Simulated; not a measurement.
# Structure of Sr₂Fe₂S₂OF₂

Sr₂Fe₂S₂OF₂ in the tetragonal space group I4/mmm; a = 3.932 Å and c = 17.809 Å. Cell and atoms were relaxed with PBEsol.

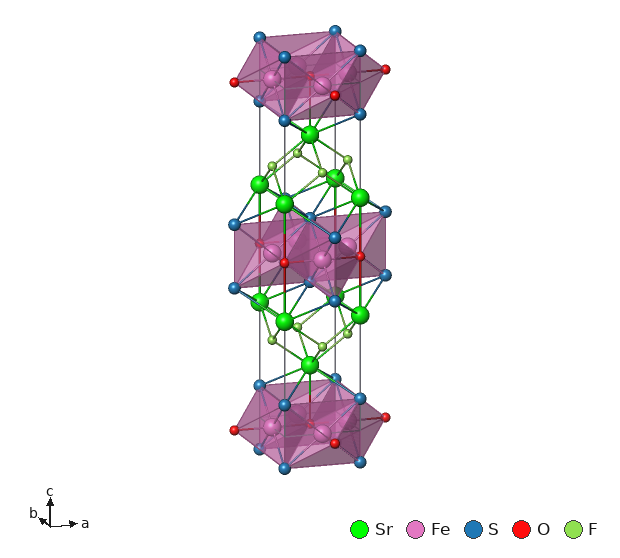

The Fe atoms sit inside the shaded polyhedra. Thin lines mark the conventional cell. Atoms beyond the cell are drawn where they complete the neighbours of those inside.

Each Sr has four F, four S and one O neighbours, four at 2.44 Å and five at 3.01–3.11 Å, at the corners of a distorted tricapped trigonal prism. Each Fe has four S and two O neighbours, two at 1.97 Å and four at 2.55 Å, at the corners of a distorted octahedron. Each S is bound to four Fe and four Sr. Each O is bound to four Fe and two Sr. Each F is bound to four Sr. The bonds link all atoms into one three-dimensional net.

The conventional cell holds 2 formula units in 275.3 Å³, which makes a density of 4.89 g/cm³.

Cost of the run (cell relaxation, PBEsol, spin-polarised, Sr2Fe2S2OF2, 9 atoms, k-mesh 8×8×8, cutoff 1224.5 eV): 17 min of wall time on 4 threads of Arm Neoverse V2, shared host.
